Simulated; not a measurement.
**CH8InNOSi: single points with varied inputs**

Aim: run CH8InNOSi under a spread of inputs, and see what each costs and gives.

Computed with an electronic-structure code, Gaussian basis. Level: the settings change from run to run.

### Step 1. The molecule

The structure was relaxed beforehand with PBE0-D4 in a triple-zeta def2 set. In takes a core potential in def2 sets; no spin-orbit term is included.

SMILES `[CH3][In]([NH2])[O][SiH3]`, 13 atoms, charge 0, spin multiplicity 1.

Atoms are counted from 1 here; the program's logs count them from 0.

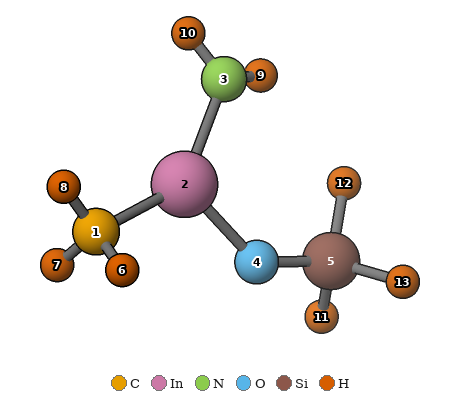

The geometry (carbon amber, indium pink, nitrogen green, oxygen blue, silicon brown, hydrogen orange); atoms are numbered from 1 in the order of the file.

As a file:

```
C    -0.6924    2.1682   -1.5330
In   -0.3179    0.2563   -0.6945
N    -0.4305   -1.6573   -1.2868
O     0.5445    0.2929    1.1144
Si    1.0337   -0.7924    2.2091
H     0.2267    2.7526   -1.4892
H    -1.4552    2.6727   -0.9397
H    -1.0286    2.0894   -2.5655
H    -0.3701   -2.3621   -0.5665
H    -1.0983   -1.9357   -1.9889
H     0.4904   -0.4706    3.5600
H     0.5765   -2.1788    1.8691
H     2.5212   -0.8351    2.3115
```

### Step 2. wPBEh/x2c-TZVPPall

Set apart from the defaults: unrestricted orbitals, a grid of angular degree 23.

Contents of in.yaml:

```yaml
crystal:
  periodic: [false, false, false]
  atoms:
    - {symbol: C, position_ang: [-0.692399, 2.168158, -1.532975]}
    - {symbol: In, position_ang: [-0.317873, 0.256301, -0.694530]}
    - {symbol: N, position_ang: [-0.430543, -1.657344, -1.286817]}
    - {symbol: O, position_ang: [0.544496, 0.292853, 1.114432]}
    - {symbol: Si, position_ang: [1.033730, -0.792385, 2.209145]}
    - {symbol: H, position_ang: [0.226665, 2.752559, -1.489250]}
    - {symbol: H, position_ang: [-1.455169, 2.672708, -0.939736]}
    - {symbol: H, position_ang: [-1.028624, 2.089447, -2.565499]}
    - {symbol: H, position_ang: [-0.370084, -2.362115, -0.566487]}
    - {symbol: H, position_ang: [-1.098331, -1.935712, -1.988861]}
    - {symbol: H, position_ang: [0.490383, -0.470602, 3.560034]}
    - {symbol: H, position_ang: [0.576523, -2.178826, 1.869077]}
    - {symbol: H, position_ang: [2.521247, -0.835051, 2.311466]}
basis:
  gaussian: {orbitals: x2c-TZVPPall, final_grid: {core_spheres: 8, valence_spheres: 7, degree: 23}}
magnetization: {spin_polarized: true, initial_magnetization: 0}
hamiltonian: {xc: {name: wPBEh}}
output: {forces: true}
```

Launch:

```
$ dft run in.yaml --threads 2 --pin off --events-out ev --progress --plain --max-ram 22528MiB --backend cuda --devices 0, --max-vram 18GiB
```

Output:

```text
Functional definition: wPBEh
  name "wPBEh"
  cite "Heyd, Scuseria & Ernzerhof, J. Chem. Phys. 118, 8207 (2003) doi:10.1063/1.1564060"
  cite "Krukau, Vydrov, Izmaylov & Scuseria, J. Chem. Phys. 125, 224106 (2006) doi:10.1063/1.2404663"
  cite "Heyd & Scuseria, J. Chem. Phys. 120, 7274 (2004) doi:10.1063/1.1668634"
  cite "Ernzerhof & Perdew, J. Chem. Phys. 109, 3313 (1998) doi:10.1063/1.476928"
  cite "Perdew, Burke & Ernzerhof, Phys. Rev. Lett. 77, 3865 (1996) doi:10.1103/PhysRevLett.77.3865"
  parent pbe
  parameter a = 0.25
  parameter omega = 0.11/bohr
  exchange = wpbe_x - a*pbe_x_sr(omega) + a*exact_x_sr(omega)
  correlation = pbe_c
1942 factors; their error is unknown
144 factors; integrals over basis functions are off by at most 5.7e-7 eV
mean field evaluation 1: about -172598.5184 eV, gradient 7.1e1 eV
mean field evaluation 2: about -172549.7273 eV, gradient 1.2e2 eV
mean field evaluation 4: about -172617.2877 eV, gradient 1.1e1 eV
mean field evaluation 8: about -172617.8053 eV, gradient 5.2e-2 eV
mean field evaluation 16: about -172618.1976 eV, gradient 4.6e-5 eV
mean field -172618.19756081 eV, -6343.6017555431 hartree, gradient 4.6e-5 eV, S^2 0.000000; 0 other end points of the search recorded, 0 dependent functions left out
the calculation of the forces begins
reference -172618.19761277 eV, -6343.6017574524 hartree; 46, 46 occupied and 261, 261 virtual orbitals, 1942 factors
Total energy: -172618.19761277 eV, -6343.6017574524 hartree
Relativity: scalar
Atom 0 at    -0.692399     2.168158    -1.532975 Å, force    -0.020809     0.126546    -0.058015 eV/Å
Atom 1 at    -0.317873     0.256301    -0.694530 Å, force    -0.025316     0.020211    -0.013964 eV/Å
Atom 2 at    -0.430543    -1.657344    -1.286817 Å, force    -0.024445    -0.116043    -0.033675 eV/Å
Atom 3 at     0.544496     0.292853     1.114432 Å, force     0.041564    -0.012081     0.084085 eV/Å
Atom 4 at     1.033730    -0.792385     2.209145 Å, force     0.014328    -0.007112     0.028669 eV/Å
Atom 5 at     0.226665     2.752559    -1.489250 Å, force    -0.035350    -0.025954    -0.001426 eV/Å
Atom 6 at    -1.455169     2.672708    -0.939736 Å, force     0.028342    -0.022354    -0.022594 eV/Å
Atom 7 at    -1.028624     2.089447    -2.565499 Å, force     0.012933     0.005364     0.040000 eV/Å
Atom 8 at    -0.370084    -2.362115    -0.566487 Å, force    -0.012566     0.015592    -0.045431 eV/Å
Atom 9 at    -1.098331    -1.935712    -1.988861 Å, force     0.028398    -0.001194     0.035911 eV/Å
Atom 10 at     0.490383    -0.470602     3.560034 Å, force     0.011945    -0.007202    -0.025451 eV/Å
Atom 11 at     0.576523    -2.178826     1.869077 Å, force     0.010168     0.025557     0.012534 eV/Å
Atom 12 at     2.521247    -0.835051     2.311466 Å, force    -0.029192    -0.001329    -0.000642 eV/Å
Dipole moment:    -0.446315     0.154827    -0.573395 e Å
```

It took 3.7 s on 1 × H100 (card shared with other runs) with 2 threads of AMD EPYC 7R13, shared host; peak host memory 1.1 GiB.

Largest force 0.141 eV/Å, dipole 3.57 D, ⟨S²⟩ 0.000.

### Step 3. PBE0/def2-SVP

This run has D4 dispersion, high accuracy.

in.yaml, as its differences from that of step 2:

```diff
@@ -17,5 +17,4 @@
 basis:
-  gaussian: {orbitals: x2c-TZVPPall, final_grid: {core_spheres: 8, valence_spheres: 7, degree: 23}}
-magnetization: {spin_polarized: true, initial_magnetization: 0}
-hamiltonian: {xc: {name: wPBEh}}
-output: {forces: true}
+  gaussian: {orbitals: def2-SVP}
+hamiltonian: {xc: {name: PBE0}, dispersion: d4}
+accuracy: high
```

Launch:

```
$ dft run in.yaml --threads 2 --pin off --events-out ev --progress --plain --max-ram 22528MiB --backend cpu
```

Output:

```text
Functional definition: PBE0
  name "PBE0"
  cite "Adamo & Barone, J. Chem. Phys. 110, 6158 (1999) doi:10.1063/1.478522"
  cite "Perdew, Burke & Ernzerhof, Phys. Rev. Lett. 77, 3865 (1996) doi:10.1103/PhysRevLett.77.3865"
  parent pbe
  parameter a = 0.25
  parameter kappa = 0.804
  parameter beta = 0.06672455060314922
  exchange = (1 - a)*pbe_x(kappa = kappa, mu = beta*pi^2/3) + a*exact_x
  correlation = pbe_c(beta = beta)
3042 factors; integrals over basis functions are off by at most 1.9e-8 eV
mean field evaluation 1: about -17727.6979 eV, gradient 8.3e1 eV
mean field evaluation 2: about -17699.2013 eV, gradient 1.4e2 eV
mean field evaluation 4: about -17741.9396 eV, gradient 8.3e0 eV
mean field evaluation 8: about -17742.3300 eV, gradient 9.1e-1 eV
mean field evaluation 16: about -17742.3317 eV, gradient 5.0e-5 eV
mean field -17742.33166801 eV, -652.0186626152 hartree, gradient 3.7e-8 eV, S^2 0.000000; 0 other end points of the search recorded, 0 dependent functions left out
reference -17742.33167172 eV, -652.0186627514 hartree; 32, 32 occupied and 94, 94 virtual orbitals, 3042 factors
Total energy: -17742.55753713 eV, -652.0269631522 hartree
```

It took 8 s on 2 threads of AMD EPYC 7R13, shared host.

### Step 4. B97/x2c-TZVPPall

in.yaml, as its differences from that of step 3:

```diff
@@ -17,4 +17,3 @@
 basis:
-  gaussian: {orbitals: def2-SVP}
-hamiltonian: {xc: {name: PBE0}, dispersion: d4}
-accuracy: high
+  gaussian: {orbitals: x2c-TZVPPall}
+hamiltonian: {xc: {name: B97}}
```

Launch:

```
$ dft run in.yaml --threads 2 --pin off --events-out ev --progress --plain --max-ram 22528MiB --backend cuda --devices 0, --max-vram 18GiB
```

Output:

```text
Functional definition: B97
  name "B97"
  cite "Becke, J. Chem. Phys. 107, 8554 (1997) doi:10.1063/1.475007"
  parameter cx = 0.1943
  parameter cx0 = 0.8094
  parameter cx1 = 0.5073
  parameter cx2 = 0.7481
  parameter css0 = 0.1737
  parameter css1 = 2.3487
  parameter css2 = -2.4868
  parameter cos0 = 0.9454
  parameter cos1 = 0.7471
  parameter cos2 = -4.5961
  exchange = spin_sum(e_x_unif_s*poly(b97_u_x, cx0, cx1, cx2)) + cx*exact_x
  correlation = spin_sum(e_c_pw_same_spin*poly(b97_u_same, css0, css1, css2))
      + integral(e_c_pw_opposite_spin*poly(b97_u_opposite, cos0, cos1, cos2))
1915 factors; their error is unknown
mean field evaluation 1: about -172611.1610 eV, gradient 1.0e2 eV
mean field evaluation 2: about -172562.7466 eV, gradient 1.7e2 eV
mean field evaluation 4: about -172630.1894 eV, gradient 1.5e1 eV
mean field evaluation 8: about -172630.6786 eV, gradient 6.8e-2 eV
mean field evaluation 16: about -172630.9776 eV, gradient 9.3e-5 eV
mean field -172630.97755167 eV, -6344.0714115447 hartree, gradient 7.3e-5 eV, S^2 0.000000; 0 other end points of the search recorded, 0 dependent functions left out
reference -172630.97758605 eV, -6344.0714128079 hartree; 46, 46 occupied and 261, 261 virtual orbitals, 1915 factors
Total energy: -172630.97758605 eV, -6344.0714128079 hartree
Relativity: scalar
```

It took 2.6 s on 1 × H100 (card shared with other runs) with 2 threads of AMD EPYC 7R13, shared host; peak host memory 0.94 GiB.

### Step 5. wB97X-V/x2c-TZVPPall

Options: charge -1, multiplicity 2, high accuracy, the search for lower states set to full.

in.yaml, as its differences from that of step 4:

```diff
@@ -18,2 +18,6 @@
   gaussian: {orbitals: x2c-TZVPPall}
-hamiltonian: {xc: {name: B97}}
+total_charge: -1
+magnetization: {spin_polarized: true, initial_magnetization: 1}
+hamiltonian: {xc: {name: wB97X-V}}
+accuracy: high
+scf: {lower_state_search: full}
```

Launched as before.

Output:

```text
Functional definition: wB97X-V
  name "wB97X-V"
  cite "Mardirossian & Head-Gordon, Phys. Chem. Chem. Phys. 16, 9904 (2014) doi:10.1039/C3CP54374A"
  cite "Becke, J. Chem. Phys. 107, 8554 (1997) doi:10.1063/1.475007"
  cite "Vydrov & Van Voorhis, J. Chem. Phys. 133, 244103 (2010) doi:10.1063/1.3521275"
  parameter omega = 0.3/bohr
  parameter cx = 0.167
  parameter cx1 = 0.603
  parameter cx2 = 1.194
  parameter css0 = 0.556
  parameter css1 = -0.257
  parameter cos0 = 1.219
  parameter cos1 = -1.850
  parameter b = 6.0
  parameter c = 0.01
  exchange = spin_sum(e_x_unif_sr(omega)*poly(b97_u_x, 1 - cx, cx1, cx2)) + cx*exact_x_sr(omega) + exact_x_lr(omega)
  correlation = spin_sum(e_c_pw_same_spin*poly(b97_u_same, css0, css1))
      + integral(e_c_pw_opposite_spin*poly(b97_u_opposite, cos0, cos1)) + vv10(b, c)
5575 factors; integrals over basis functions are off by at most 6.8e-8 eV
672 factors; integrals over basis functions are off by at most 2.2e-9 eV
mean field evaluation 1: about -172618.9561 eV, gradient 4.1e1 eV
mean field evaluation 2: about -172619.0488 eV, gradient 4.1e1 eV
mean field evaluation 4: about -172625.5521 eV, gradient 5.1e0 eV
mean field evaluation 8: about -172625.7028 eV, gradient 7.7e-1 eV
mean field evaluation 16: about -172625.8194 eV, gradient 3.1e-1 eV
mean field evaluation 32: about -172625.8496 eV, gradient 2.0e-8 eV
mean field evaluation 64: about -172569.7775 eV, gradient 1.2e2 eV
mean field evaluation 96: about -172625.8496 eV, gradient 2.1e-3 eV
mean field -172625.84962000 eV, -6343.8829635316 hartree, gradient 2.3e-8 eV, S^2 0.753455; 6 other end points of the search recorded, 0 dependent functions left out
reference -172625.84961997 eV, -6343.8829635303 hartree; 47, 46 occupied and 260, 261 virtual orbitals, 5575 factors
Total energy: -172625.84961997 eV, -6343.8829635303 hartree
Relativity: scalar
```

It took 28 s on 1 × H100 (card shared with other runs) with 2 threads of AMD EPYC 7R13, shared host; peak host memory 1.8 GiB.

⟨S²⟩ 0.753.

[end of part 1 of 2]
